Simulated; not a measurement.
Consider K₂NaGaF₆.

The calculation's input:

```
crystal:
  lattice:
    - [0.0, 4.202279, 4.202279]
    - [4.202279, 0.0, 4.202279]
    - [4.202279, 4.202279, 0.0]
  atoms:
    - { symbol: K, position: [0.75, 0.75, 0.75] }
    - { symbol: K, position: [0.25, 0.25, 0.25] }
    - { symbol: Na, position: [0.5, 0.5, 0.5] }
    - { symbol: Ga, position: [0.0, 0.0, 0.0] }
    - { symbol: F, position: [0.7707390000000001, 0.229261, 0.229261] }
    - { symbol: F, position: [0.229261, 0.229261, 0.7707390000000001] }
    - { symbol: F, position: [0.22926100000000005, 0.770739, 0.770739] }
    - { symbol: F, position: [0.229261, 0.7707390000000001, 0.229261] }
    - { symbol: F, position: [0.770739, 0.22926100000000005, 0.770739] }
    - { symbol: F, position: [0.770739, 0.770739, 0.22926100000000005] }
basis:
  ecutwfc: 517.016338673772
kpoints:
  mp_grid:
    grid: [4, 4, 4]
hamiltonian:
  xc: pbesol
scf:
  occupations:
    method: fixed
output:
  write_density: true
  write_potential: true
  volumetric_format: npy
  elf: true
  eigenvalues: true
```

Command:

```sh
python analyse_k2nagaf6.py --smearing fixed
```

Below, planes, directions and counts refer to the conventional cell (a = 8.40 Å, b = 8.40 Å, c = 8.40 Å, α = 90.00°, β = 90.00°, γ = 90.00°).

Space group Fm-3m; a structure from a database of computed crystals, not necessarily the ambient phase.

These are results of an electronic-structure code, DFT PBEsol, plane waves, PAW, not measurements.

Q: What will maps of the valence pseudo-density and electron localisation function show?

A: Ga–F (1.93 Å): ρ is about 0.62 e/Å³ halfway; the ELF peaks at about 0.80 in the valence shell of F, 0.6 Å from its nucleus, and is about 0.25 at the midpoint: no localised pair shows between them.
Na–F (2.28 Å): ρ at the midpoint is about 0.15 e/Å³; the ELF is about 0.05 at the midpoint (a largely ionic contact).
K–F (2.98 Å): ρ at the midpoint is about 0.06 e/Å³; the ELF is about 0 at the midpoint; an ionic contact with no shared pair.

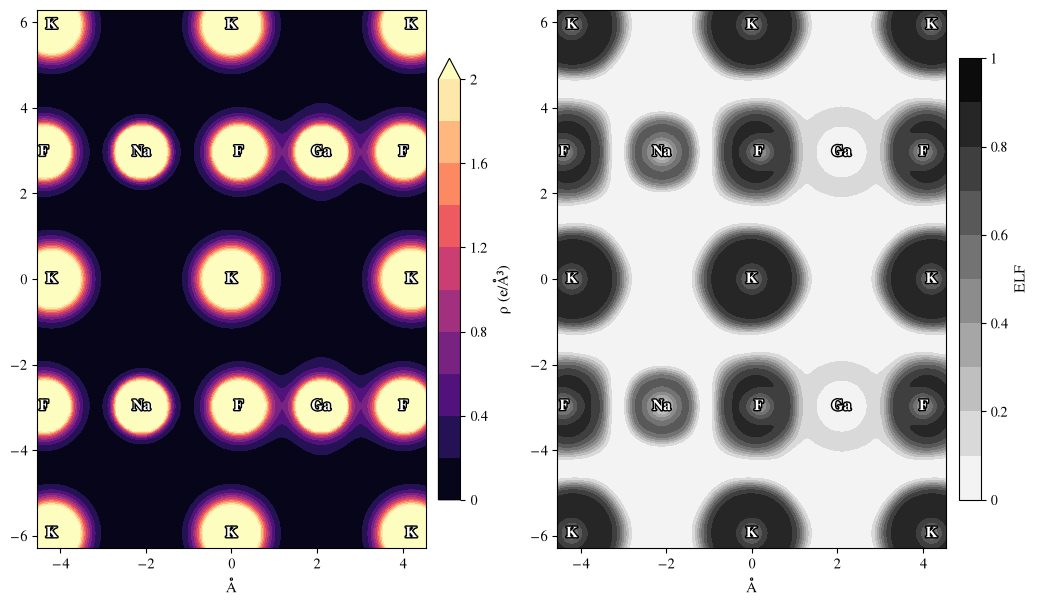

Computed valence pseudo-density and electron localisation function on the (110) plane of the conventional cell, in this order. 

The density is the valence pseudo-density of a PAW calculation; it isn't the true density close to the nuclei.

Time and hardware: the run behind this (10 atoms in its input) needed 3.9 s on one thread of Arm Neoverse V2. The host was shared, so the time is rough. The program was a development build.
